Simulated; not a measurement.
# C_P in BP (F-43m), charge −1, part 2 of 2

How does the lattice of BP (F-43m) respond to C_P at charge −1, and which states lie at the filling edge? The model is a cell of 54 host atoms with 1 P taken out and 1 C put in.

Plane-wave PAW DFT, r2SCAN; relaxation and single points of a defect supercell at fixed charge in a uniform background.

So far: Set-up; Relaxing the atoms, r2SCAN.

**3. Single point**

Level of this step: plane-wave PAW DFT, r2SCAN; single point of a charged defect supercell on the structure relaxed with r2SCAN; PAW set soft_1.

This run also reports how far each state near the gap is spread.

Contents of qm1.point/input.yaml:

```yaml
crystal:
  checkpoint: "../qm1.relax.run"
  host: checkpoint
total_charge: -1
basis:
  ecutwfc: 500
  xc_grid: 2
hamiltonian:
  xc: r2scan
  pseudopotentials: { kind: paw, paw: { folder: soft_1 } }
kpoints:
  mp_grid: { grid: [2, 2, 2], shift: [0.5, 0.5, 0.5] }
scf:
  occupations: { method: fixed }
  max_iter: 100
output:
  forces: true
  eigenvalues: true
  charged_corrections:
    epsilon: 9.31
    static_epsilon: 9.42
    defect_position: [0.25, 0.583333, 0.583333]
  eigenstates: { localisation: true }
  populations: true
  band_densities: [{ bands: [v1, v1] }, { bands: [c1, c1] }]
  write_density: true
  write_potential: true
  volumetric_format: npy
checkpoint:
  read: "../qm1.relax.run"
  write: "../qm1.point.run"
  compress: false
  write_wavefunctions: false
  write_every: 100000
```

Launch:

```sh
$ dft run input.yaml --threads 4 --pin off --max-ram 7536MiB --backend cpu --events-out ev --progress --plain --runs-dir out
```

Numbers of over 12 decimals in the logs are rounded to 6 here.

The log of the run:

```text
[...]
crystal.checkpoint: the structure is that of <dir>, a `relax` run, at its step 5: its result, under r2scan at a charge of -1 e; 54 atoms read, 0 with a starting moment; crystal.structure_sha256 for this input is
[...]
Crystal: 54 atoms, lattice volume = 630.129 Å³
Basis set: ecut = 500 eV, 16049 PW (Γ), exchange–correlation on 144×144×144 points (8 copies of the dense FFT grid, shifted against one another)
Bands: 162, of which v1, the nominal top of the filled ones, is band 108 counted from 1 (107 counted from 0)
Symmetry: 1 space group operations
[...]
k-points: 4 of 8 (time reversal used)
[...]
SCF iter   1: F=—  HF=-24231.427300 eV  |F-HF|=—  |Δ(HF+E_count)|=         —  Δρ=2.09e-6  dr2=3.07e-8  dr2_τ=5.65e-10  ethr=4.50e-11  ⟨swp⟩=3.0  Hψ=1529  notcnv=0
[...]
SCF iter   2: F=-24231.427300 eV  HF=-24231.427300 eV  |F-HF|=3.19e-9  |Δ(HF+E_count)|=   5.64e-9  Δρ=1.34e-6  dr2=1.30e-8  dr2_τ=1.67e-10  ethr=1.42e-11  ⟨swp⟩=8.0  Hψ=3199  notcnv=0
SCF 1 converged in 2 iterations: F = -24231.427300 eV  dr2 = 1.30e-8
[...]
SCF converged after 2 iterations
Free energy (F): -24231.427300 eV
[...]
Internal energy: -24231.427300 eV  (E = F + TS)
E sigma→0 (E₀):  -24231.427300 eV
Fermi energy:    8.903929 eV
[...]
--- Forces (eV/Å), atoms counted from 1 ---
  atom   1  B      0.00051736    -0.00014153     0.00058973
  atom   2  P     -0.00130226     0.00128343     0.00151725
  [... 1 atom left out ...]
  atom   4  P     -0.00427097     0.00022394    -0.00052553
  [... 1 atom left out ...]
  atom   6  P     -0.00137268    -0.00184452     0.00222338
  [... 3 atoms left out ...]
  atom  10  C     -0.01441227    -0.00311431     0.00473432
  [... 1 atom left out ...]
  atom  12  P     -0.00492896    -0.00250416     0.00081561
  [... 4 atoms left out ...]
  atom  17  B      0.01008417     0.00106468    -0.00229281
  [... 4 atoms left out ...]
  atom  22  P     -0.00264732     0.00216156    -0.00073323
  [... 5 atoms left out ...]
  atom  28  P     -0.00165135     0.00318713     0.00262637
  atom  29  B      0.00749840     0.00249245    -0.00202315
  [... 3 atoms left out ...]
  atom  33  B      0.00625963     0.00310546    -0.00458380
  [... 1 atom left out ...]
  atom  35  B      0.00742552    -0.00131419    -0.00442844
  [... 19 atoms left out ...]
  max |Σ_I F_I| component: 3.43e-3 eV/Å
--- Charged-cell corrections in eV (Makov–Payne, q = -1.000 e, ε = 9.310 of the electrons, 9.420 with the ions) ---
[...]
E_corr1          = +0.260537  (monopole, q²α_M/2εL)
  F Makov-Payne    = n/a  (the rows are of the electrons' constant alone; dft place-levels tells what screens the charge)
[...]
--- Band table (eV) ---
[...]
[... further k-points left out ...]
--- Löwdin populations: 54 sites ---
  site symbol       q [e]
     0      B      3.6415
     1      P      4.3120
  [... 1 atom left out ...]
     3      P      4.3558
  [... 1 atom left out ...]
     5      P      4.3557
  [... 3 atoms left out ...]
     9      C      4.3022
  [... 1 atom left out ...]
    11      P      4.3558
  [... 4 atoms left out ...]
    16      B      3.3939
  [... 4 atoms left out ...]
    21      P      4.3557
  [... 5 atoms left out ...]
    27      P      4.3557
    28      B      3.3942
  [... 3 atoms left out ...]
    32      B      3.3944
  [... 1 atom left out ...]
    34      B      3.3957
  [... 19 atoms left out ...]
  spilling = 0.007957 (of n_electrons = 216.000000)
--- Band densities, each state counted as filled ---
  window                                       electrons  max residual (eV)  cut levels
  bands: [v1, v1]                               2.000000             2.8e-9           0
  bands: [c1, c1]                               2.000000             2.4e-5           1
```

Wall time 27 s (4 threads of Arm Neoverse V1, shared host); peak memory 2.6 GiB; 1.7 min of CPU time.

From eigenstates.tsv, first k-point; energies on the run's zero. The participation number counts the atoms that a state is spread over, of 54; bands count from 0.

| spin | band | energy (eV) | occupation | participation | largest share on | share |
| --- | --- | --- | --- | --- | --- | --- |
| both | 102 | 7.586 | 2.00 | 46.6 | P12 | 0.04 |
| both | 103 | 7.949 | 2.00 | 51.5 | B35 | 0.03 |
| both | 104 | 7.950 | 2.00 | 51.5 | B35 | 0.03 |
| both | 105 | 8.131 | 2.00 | 50.7 | C10 | 0.03 |
| both | 106 | 8.902 | 2.00 | 52.0 | C10 | 0.03 |
| both | 107 | 8.904 | 2.00 | 52.0 | C10 | 0.03 |
| both | 108 | 10.898 | 0.00 | 52.8 | P20 | 0.02 |
| both | 109 | 10.898 | 0.00 | 52.8 | P42 | 0.02 |
| both | 110 | 10.911 | 0.00 | 52.8 | P24 | 0.02 |
| both | 111 | 11.216 | 0.00 | 50.5 | B37 | 0.03 |
| both | 112 | 11.256 | 0.00 | 49.4 | P42 | 0.03 |

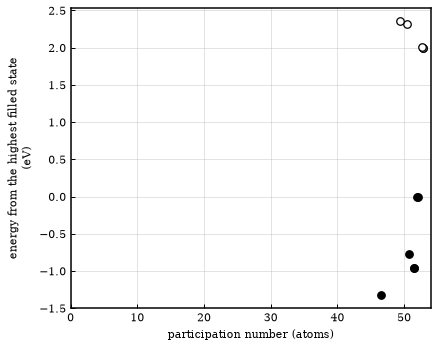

States next to the filling edge at the first k-point: energy against spread. Filled marks are occupied, open marks empty.

Under r2SCAN at the first k-point of a 2×2×2 shifted mesh, the highest filled state is spread over 52 of 54 atoms, and the lowest empty one, 1.99 eV above it, is spread over 53 of 54 atoms.

Löwdin populations of the atoms near the centre, and their excess over far atoms of the same element, which can also hold differences between inequivalent host sites (the log counts sites from 0):

| atom | distance from the centre (Å) | electrons | excess |
| --- | --- | --- | --- |
| C10 | 0.01 | 4.302 | - |
| B29 | 1.73 | 3.394 | -0.244 |
| B35 | 1.73 | 3.396 | -0.242 |
| B33 | 1.73 | 3.394 | -0.244 |
| B17 | 1.73 | 3.394 | -0.244 |
| P22 | 3.16 | 4.356 | 0.041 |
| P6 | 3.16 | 4.356 | 0.041 |
| P28 | 3.16 | 4.356 | 0.041 |

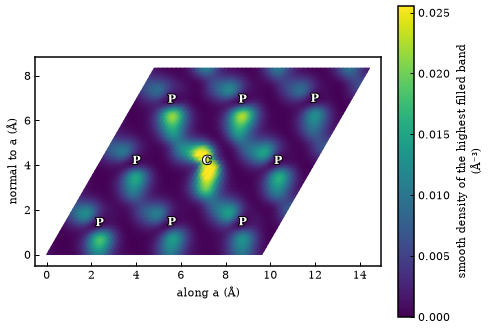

Smooth density of the highest filled band in the ac plane at fractional y = 0.583, through the centre, with atoms of P and C within 0.45 Å of it.

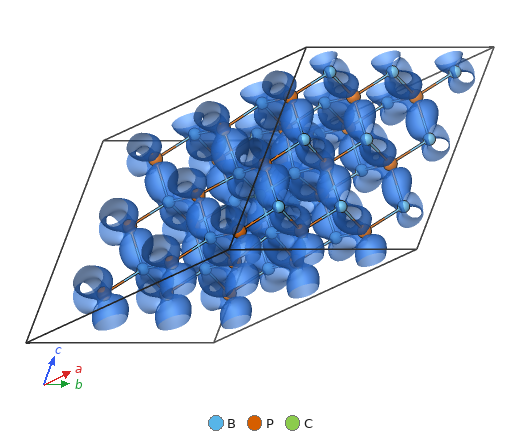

Surface of smooth density of the highest filled band = 0.0047 Å⁻³, which holds about 70 % of the integral of its size.

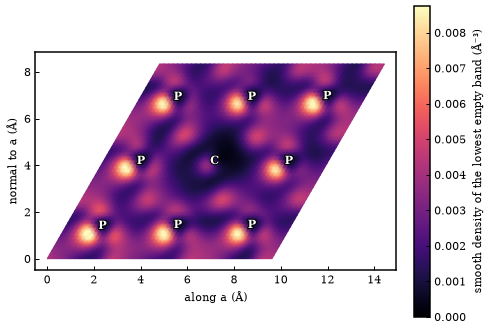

Smooth density of the lowest empty band in the ac plane at fractional y = 0.583, through the centre, with atoms of P and C within 0.45 Å of it.

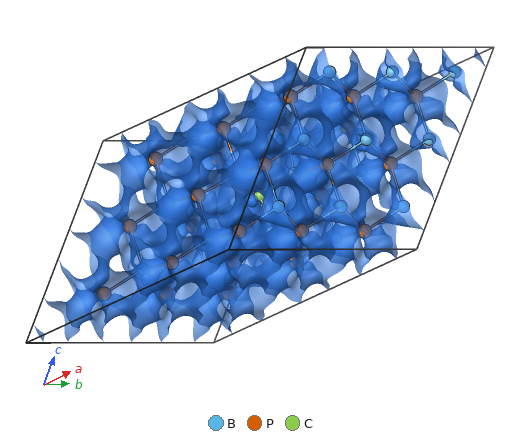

Surface of smooth density of the lowest empty band = 0.0029 Å⁻³, which holds about 70 % of the integral of its size.

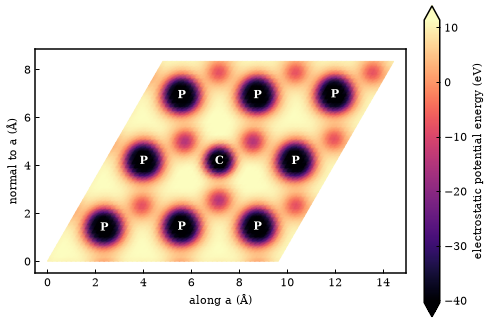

Electrostatic potential energy in the ac plane at fractional y = 0.583, through the centre, with atoms of P and C within 0.45 Å of it. With pseudopotentials it is smooth inside the atoms' cores, unlike the true potential.

From the caveats of place-levels on the r2SCAN run of this state at a 2×2×2 shifted mesh, each cut to its opening words:

- charge −1: it parts from the run at its places by a charge that spreads by about 2.9 Å along one vector (1.4 Å or more is wide), by its potential at epsilon 9.31, taken [...]
- charge −1: its alignment with the host at atomic sites is doubtful: the mean over the far sites moves by -0.0886 eV from their farther parts to their nearer, more than [...]

**4. Results**

```json
{
 "charge": "−1",
 "total moment": "none, the run has no spin polarisation",
 "energy gained in the first finished relaxation of this state as set up": "3.16 eV, from the randomly displaced start",
 "largest displacement from the ideal sites": "0.23 Å",
 "neighbours of C10": "B 1.73, B 1.73, B 1.73, B 1.73, P 3.17, P 3.17, P 3.17, P 3.17, P 3.17, P 3.17, P 3.17, P 3.17, P 3.17, P 3.17 Å",
 "move of C10 off its site": "0.00 Å",
 "highest filled state at the first k-point": "spread over 52 of 54 atoms",
 "lowest empty state at the first k-point": "1.99 eV above it, spread over 53 of 54 atoms"
}
```

**Reading.** At charge −1 the cell relaxes by 3.16 eV from its start (a figure that depends in part on that start) in its first finished relaxation; after the last one (r2SCAN) atoms stand up to 0.23 Å from the ideal sites; at the first k-point the highest filled state is spread over 52 of 54 atoms and the lowest empty one lies 1.99 eV above it. place-levels (r2SCAN) holds charge −1 at 0 μB, and puts (0/−1) at -0.04 eV (with band filling) (no change of the lowest state) above the valence top, with a gap of 1.41 eV. The energy fell by 3.164 eV from the randomly displaced start; against the sites as typed, B17 ends farthest off, by 0.23 Å, once the mean shift is taken out. Against a neutral run at the same places, place-levels reads the difference in charge as wide (2.89 Å where it is widest against the cell, wide from 1.36 Å); the carrier so read can be that of either run. Keep in mind: r2SCAN makes the gap too small and tends to spread out bound carriers.

[Logs are printed without paths, hosts, clocks, repeated set-up lines and the standing remarks that a program may print on its own settings, such as how far it seeks lower states.]

[Hosts, paths, dates, database ids (printed as entryN), source tags and the programs' standing remarks are cut or masked in the printed files.]

[A defect's name tells the site on which it was built; relaxed atoms can leave that site.]

[For some hosts the program warned that the k-mesh of the response run may be too coarse for force constants and the static dielectric constant; such warnings are not shown here.]
